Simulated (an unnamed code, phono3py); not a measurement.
**Heat carried by phonons in TePb (Fm-3m)**

How well does the lattice of TePb conduct heat?

Measurements to reproduce:
- thermal conductivity 2.4 W/m/K near room temperature (given in “Ultralow thermal conductivity from transverse acoustic phonon suppression in distorted crystalline \alpha-MgAgSb”, 2020, arxiv:2001.07070)
- thermal conductivity 2.4 W/m/K near room temperature (given in “Ultralow thermal conductivity from transverse acoustic phonon suppression in distorted crystalline α-MgAgSb”, 2020, pmc:7029039)

Method: DFT LDA, scalar-relativistic, plane waves, PAW, in the unnamed code.

Experimental background.

“Correlated local dipoles in PbTe” (2017, arxiv:1709.02863) reports for PbTe, rocksalt, by single-crystal x-ray diffraction (melt-grown single-crystal fragment, about 42 um across, 125 K): lattice constant a (cubic lattice constant a at 125 K) 6.4397 ± 0.0001 Å.

“Lattice Properties of PbX (X = S, Se, Te): Experimental Studies and ab initio Calculations Including Spin-Orbit Effects” (2008, arxiv:0808.3152) quotes from earlier work for PbTe, rock salt (bulk crystal, 5 K): infrared mode (TO at Gamma) 18 cm⁻¹ [soft, strongly anharmonic mode near a ferroelectric instability].

Most raw output is cut from this account.

## (1) The structure

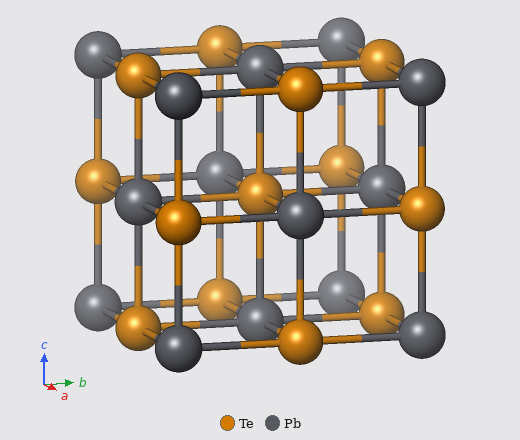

The cell as given, slightly off an axis (tellurium orange, lead dark grey). This picture shows the conventional cell, with its axes. Some periodic images of atoms are drawn too.

As a file:

```cif
data_structure
_symmetry_space_group_name_H-M 'P 1'
_symmetry_Int_Tables_number 1
_cell_length_a 4.5693
_cell_length_b 4.5693
_cell_length_c 4.5693
_cell_angle_alpha 60.000
_cell_angle_beta 60.000
_cell_angle_gamma 60.000
_cell_volume 67.46
loop_
_atom_site_label
_atom_site_type_symbol
_atom_site_fract_x
_atom_site_fract_y
_atom_site_fract_z
_atom_site_occupancy
Te1 Te 0.50000 0.50000 0.50000 1
Pb2 Pb 0.00000 0.00000 0.00000 1
```

## (2) A first coarse run

Before spending time, one coarse run tells the gap and the pressure of the starting cell.

File input.yaml:

```yaml
crystal:
  lattice:
    - [0.0, 3.231, 3.231]
    - [3.231, 0.0, 3.231]
    - [3.231, 3.231, 0.0]
  atoms:
    - { symbol: Te, position: [0.5, 0.5, 0.5] }
    - { symbol: Pb, position: [0.0, 0.0, 0.0] }
kpoints:
  mp_grid: { grid: [6, 6, 6] }
hamiltonian:
  xc: lda
scf:
  occupations: { method: gaussian, width: 0.1 }
output:
  forces: true
  stress: true
  eigenvalues: true
```

Started as:

```sh
$ dft run input.yaml --threads 4 --pin off --max-ram 16384MiB --backend cpu --events-out ev --progress --plain --runs-dir out
```

Wall time 0.56 s (4 threads of Arm Neoverse V1, shared host); peak memory 0.33 GiB.

Numbers from this step:

- pressure: -1.704 GPa
- volume per atom: 33.73 Å³
- gap on the k-mesh: 0.6505 eV

The start is under -1.7 GPa at this level and looks like an insulator or semiconductor on this mesh.

## (3) Finding the static equilibrium

Phonons are second derivatives about a minimum, so cell and atoms are relaxed first, inside the symmetry of the start.

input.yaml, the sections that differ from step 2:

```yaml
kpoints:
  mp_grid: { grid: [8, 8, 8] }
scf:
  occupations: { method: gaussian, width: 0.02 }
output:
  forces: true
  stress: true
  eigenvalues: true
  write_density: true
  write_potential: true
  elf: true
  volumetric_format: npy
relax:
  adjacent_minimum: "off"
  f_tol: 0.005
  max_steps: 80
  cell: { stress_tol: 0.05 }
# crystal, hamiltonian: as in step 2
```

Wall time 3 s (4 threads); peak memory 0.38 GiB.

Step by step:

```csv
step,energy less that of the first step (eV),largest force component (eV/Å),pressure (GPa),volume (Å³)
1,0.0000,0.0000,-1.71,67.46
2,-0.0127,0.0000,0.68,64.07
3,-0.0143,0.0000,-0.05,65.00
4*,-0.0139,0.0000,-0.05,65.00
```

Relaxation steps marked * repeat the geometry before them on a plane-wave basis chosen anew for their cell, so energy and pressure can jump there.

The run keeps the 48 symmetry operations that it works with, so distortions that break them were not tested.

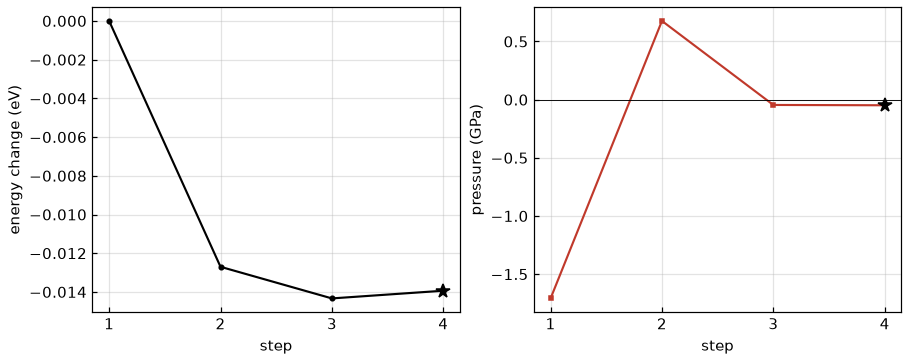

Energy and pressure along the relaxation. Stars mark steps on a basis chosen anew.

```csv
"conventional cell, symmetrised",before,after,change
a (Å),6.462,6.382,-1.2 %
b (Å),6.462,6.382,-1.2 %
c (Å),6.462,6.382,-1.2 %
volume (Å³/atom),33.73,32.50,-3.6 %
```

The relaxed structure:

```xyz
2
Lattice="0.0000 3.1912 3.1912 3.1912 0.0000 3.1912 3.1912 3.1912 0.0000" Properties=species:S:1:pos:R:3 pbc="T T T"
Te    3.1912    3.1912    3.1912
Pb    0.0000    0.0000    0.0000
```

Numbers from this step:

```
pressure          : -0.04827 GPa
gap on the k-mesh : 0.5721 eV
volume per atom   : 32.50 Å³
```

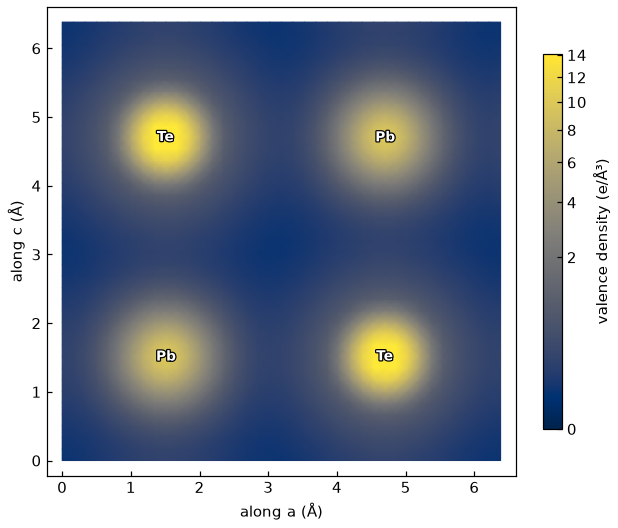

Valence density in the ac plane of the conventional cell at fractional y = 0.000, with atoms of Te and Pb within 0.2 Å of it. It is the smooth field of the valence electrons, not physical close to the nuclei. The map starts off the cell's origin, so that atoms lie inside it. The colour scale is stretched toward low values.

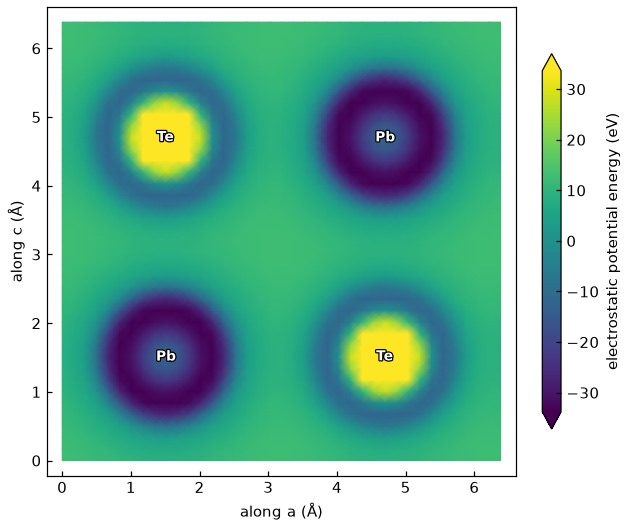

Electrostatic potential energy in the ac plane of the conventional cell at fractional y = 0.000, with atoms of Te and Pb within 0.2 Å of it. With pseudopotentials it is smooth inside the atoms' cores, unlike the true potential. The map starts off the cell's origin, so that atoms lie inside it.

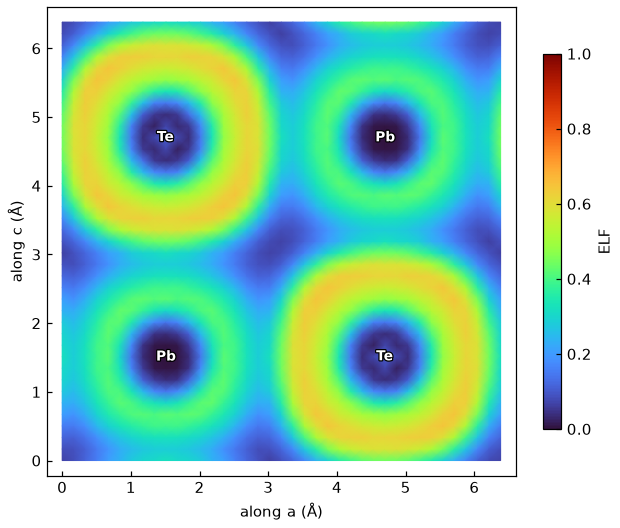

ELF in the ac plane of the conventional cell at fractional y = 0.000, with atoms of Te and Pb within 0.2 Å of it. It is the smooth field of the valence electrons, not physical close to the nuclei. The map starts off the cell's origin, so that atoms lie inside it.

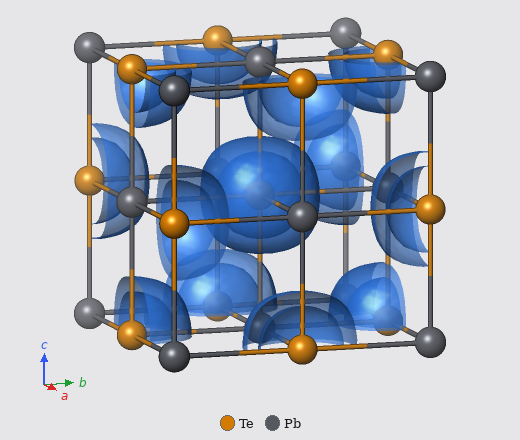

Surface of ELF = 0.57.

The relaxation ends with a pressure of -0.05 GPa.

## (4) A second relaxation

The relaxation is run once more from where the first one ended, as the script does after a large change of volume or of the gap, with mesh and occupations reviewed.

input.yaml, the sections that differ from step 3:

```yaml
crystal:
  lattice:
    - [0.0, 3.1912201648, 3.1912201648]
    - [3.1912201648, 0.0, 3.1912201648]
    - [3.1912201648, 3.1912201648, 0.0]
  atoms:
    - { symbol: Te, position: [0.5, 0.5, 0.5] }
    - { symbol: Pb, position: [0.0, 0.0, 0.0] }
kpoints:
  mp_grid: { grid: [10, 10, 10] }
output:
  forces: true
  stress: true
  eigenvalues: true
# hamiltonian, scf, relax: as in step 3
```

Wall time 3.2 s (4 threads); peak memory 0.4 GiB.

Little changed from the start: no atom moved by 0.005 Å and no cell edge by 0.1 %.

Numbers from this step:

| Item | Value |
| --- | --- |
| pressure | 0.02585 GPa |
| gap on the k-mesh | 0.5684 eV |
| volume per atom | 32.44 Å³ |

## (5) Relaxing to small residual forces and stress

The thresholds are tightened for a last relaxation ahead of the phonons, and where mesh or smearing change with them the cell follows.

input.yaml, the sections that differ from step 4:

```yaml
crystal:
  lattice:
    - [0.0, 3.1893632673, 3.1893632673]
    - [3.1893632673, 0.0, 3.1893632673]
    - [3.1893632673, 3.1893632673, 0.0]
  atoms:
    - { symbol: Te, position: [0.5, 0.5, 0.5] }
    - { symbol: Pb, position: [0.0, 0.0, 0.0] }
scf:
  occupations: { method: fixed }
relax:
  adjacent_minimum: "off"
  f_tol: 0.001
  max_steps: 60
  cell: { stress_tol: 0.01 }
# kpoints, hamiltonian, output: as in step 4
```

The job ended after 3.7 s (4 threads; peak memory 0.4 GiB; 13 s of CPU time).

Little changed from the start: no atom moved by 0.005 Å and no cell edge by 0.1 %.

This step gave:

```
pressure          : 7.55e-5 GPa
gap on the k-mesh : 0.5696 eV
volume per atom   : 32.46 Å³
```

The residual pressure is 7.5e-5 GPa, small enough for phonons.

## (6) A cheap rung, q-mesh of the transport sums 11×11×11, supercell 2×2×2

A small supercell and a short cutoff cost little, and show how far such settings carry.

File input.yaml:

```yaml
crystal:
  lattice:
    - [0.0, 3.1899254679, 3.1899254679]
    - [3.1899254679, 0.0, 3.1899254679]
    - [3.1899254679, 3.1899254679, 0.0]
  atoms:
    - { symbol: Te, position: [0.5, 0.5, 0.5] }
    - { symbol: Pb, position: [0.0, 0.0, 0.0] }
kpoints:
  mp_grid: { grid: [8, 8, 8] }
hamiltonian:
  xc: lda
scf:
  occupations: { method: fixed }
output:
  eigenvalues: true
phonons:
  method: fd
  dielectric: true
  supercell: [2, 2, 2]
  temperatures: { t_max: 1000, t_step: 50 }
  qpath:
    path:
      - [[0.0, 0.0, 0.0], [0.5, 0.0, 0.5], [0.625, 0.25, 0.625]]
      - [[0.375, 0.375, 0.75], [0.0, 0.0, 0.0], [0.5, 0.5, 0.5], [0.5, 0.25, 0.75], [0.5, 0.0, 0.5]]
    npoints: 10
  third_order: { supercell: [2, 2, 2], pair_cutoff: 3.34 }
  lattice_thermal_conductivity:
    qmesh: [11, 11, 11]
    temperatures: [100.0, 150.0, 200.0, 300.0, 400.0, 500.0, 600.0, 800.0]
    isotope_mass_variance:
      - { species: Pb, variance: 1.944e-05 }
      - { species: Te, variance: 0.0002839 }
```

Wall time 21 min (4 threads); peak memory 3.2 GiB; 81 min of CPU time.

This step gave:

```yaml
gamma_frequencies: 0, 0, 0, 42.65, 42.65, 42.65 cm⁻¹ (negative: imaginary)
lowest_frequency_on_the_path: 0 cm⁻¹
zero_point_energy: 0.02665 eV/cell
point_group: m-3m
highest_frequency: 113.3 cm⁻¹
debye_temperature_from_the_second_moment: 139 K
kappa_at_300_k_relaxation_time: 2.88 W/m/K
kappa_at_300_k_full_solution: 3.132 W/m/K
dipole_term: run
mean_free_path_at_half_of_kappa: 15.5 nm
share_of_kappa_above_the_three_lowest_branches: 0.188
third_order_blocks: 38
periodic_aliases_dropped: 0
largest_relative_sum_rule_correction: 0.07461
displaced_cells_third_order: 22
```

W/m/K. Kappa, by row:

```csv
T (K),RTA xx,RTA yy,RTA zz,full xx,full yy,full zz,coherence part xx,coherence part yy,coherence part zz,ending,iterations,least Ritz value
100,8.131,8.131,8.131,8.787,8.787,8.787,0.01467,0.01467,0.01467,converged,7,0.695
150,5.587,5.587,5.587,6.057,6.057,6.057,0.01778,0.01778,0.01778,converged,7,0.691
200,4.252,4.252,4.252,4.617,4.617,4.617,0.02013,0.02013,0.02013,converged,8,0.688
300,2.88,2.88,2.88,3.132,3.132,3.132,0.02417,0.02417,0.02417,converged,8,0.686
400,2.182,2.182,2.182,2.374,2.374,2.374,0.02784,0.02784,0.02784,converged,8,0.685
500,1.76,1.76,1.76,1.915,1.915,1.915,0.03128,0.03128,0.03128,converged,8,0.684
600,1.478,1.478,1.478,1.608,1.608,1.608,0.03452,0.03452,0.03452,converged,8,0.683
800,1.126,1.126,1.126,1.224,1.224,1.224,0.04037,0.04037,0.04037,converged,8,0.683
```

This rung gives 2.88 W/(m K) at 300 K by relaxation time, but with 16 atoms, 1 neighbour distance inside the cutoff and a 11×11×11 mesh it is a test, not the conductivity of the crystal.

## (7) A cheap rung, q-mesh of the transport sums 17×17×17, q-mesh 4×4×4

input.yaml: that of step 6 with these lines changed.

```diff
@@ -19,3 +19,3 @@
   dielectric: true
-  supercell: [2, 2, 2]
+  qmesh: [4, 4, 4]
   temperatures: { t_max: 1000, t_step: 50 }
@@ -28,3 +28,3 @@
   lattice_thermal_conductivity:
-    qmesh: [11, 11, 11]
+    qmesh: [17, 17, 17]
     temperatures: [100.0, 150.0, 200.0, 300.0, 400.0, 500.0, 600.0, 800.0]
```

Run time: 25 min. Hardware: 4 threads; peak memory 3.2 GiB.

Numbers from this step:

```yaml
zero_point_energy: 0.02663 eV/cell
highest_frequency: 121 cm⁻¹
debye_temperature_from_the_second_moment: 142 K
kappa_at_300_k_relaxation_time: 4.381 W/m/K
kappa_at_300_k_full_solution: 5.42 W/m/K
mean_free_path_at_half_of_kappa: 12.3 nm
share_of_kappa_above_the_three_lowest_branches: 0.189
```

W/m/K. Kappa, by row:

```csv
T (K),RTA xx,RTA yy,RTA zz,full xx,full yy,full zz,coherence part xx,coherence part yy,coherence part zz,ending,iterations,least Ritz value
100,13,13,13,15.75,15.75,15.75,0.02532,0.02532,0.02532,converged,8,0.582
150,8.663,8.663,8.663,10.61,10.61,10.61,0.033,0.033,0.033,converged,8,0.572
200,6.52,6.52,6.52,8.029,8.029,8.029,0.03928,0.03928,0.03928,converged,8,0.567
300,4.381,4.381,4.381,5.42,5.42,5.42,0.04963,0.04963,0.04963,converged,8,0.562
400,3.313,3.313,3.313,4.104,4.104,4.104,0.05819,0.05819,0.05819,converged,8,0.56
500,2.672,2.672,2.672,3.312,3.312,3.312,0.06553,0.06553,0.06553,converged,8,0.558
600,2.246,2.246,2.246,2.782,2.782,2.782,0.07193,0.07193,0.07193,converged,8,0.557
800,1.715,1.715,1.715,2.12,2.12,2.12,0.08255,0.08255,0.08255,converged,8,0.556
```

This rung gives 4.38 W/(m K) at 300 K by relaxation time, but with 16 atoms, 1 neighbour distance inside the cutoff and a 17×17×17 mesh it is a test, not the conductivity of the crystal.

For the κ at 300 K (relaxation time), step 6 gave 2.88 W/m/K; this run, with q-mesh of the transport sums 17×17×17 and q-mesh 4×4×4, gives 4.38 W/m/K (+52 %).

## (8) The ladder

Ladder, by row:

```csv
cells or q mesh,k mesh,pair cutoff,atoms in the supercell,q-mesh of the transport sums,κ at 300 K (relaxation time) (W/m/K),κ at 300 K (full solution) (W/m/K),core-minutes
2x2x2,8x8x8,3.34,16,11×11×11,2.88,3.132,80.8
4x4x4,8x8x8,3.34,16,17×17×17,4.381,5.42,98.2
```

## (9) Summary of results

```
conductivity : not obtained on sound settings
```

What this shows: No conductivity was obtained: no run with a large enough supercell and cutoff finished.

Computed beside measured:

| quantity | measured | LDA |
| --- | --- | --- |
| lattice constant a (Å) | 6.4397 | 6.380 (-0.9 %) |
| infrared mode, TO at Gamma (cm⁻¹) | 18 | 43 (+136.7 %) |

Measured values from arxiv:1709.02863 (2017) and arxiv:0808.3152 (2008).

Verdict: The lattice constant a is off by -0.9 %: fair agreement. The infrared mode is off by +136.7 %: a clear miss. The grades are ours: good and fair within 0.7 and 1.5 % for the lattice constant a and 3 and 7 % for the infrared mode. For lattice constants and infrared mode the calculation has a static lattice, without zero-point motion or thermal expansion (measured at up to 125 K).

[Logs are printed without paths, hosts, clocks, repeated set-up lines and the standing remarks that a program may print on its own settings, such as how far it seeks lower states.]

[Hosts, paths, dates, database ids (printed as entryN), source tags and the programs' standing remarks are cut or masked in the printed files.]

[A step with changed settings may run another functional than the one named; its input shows which.]
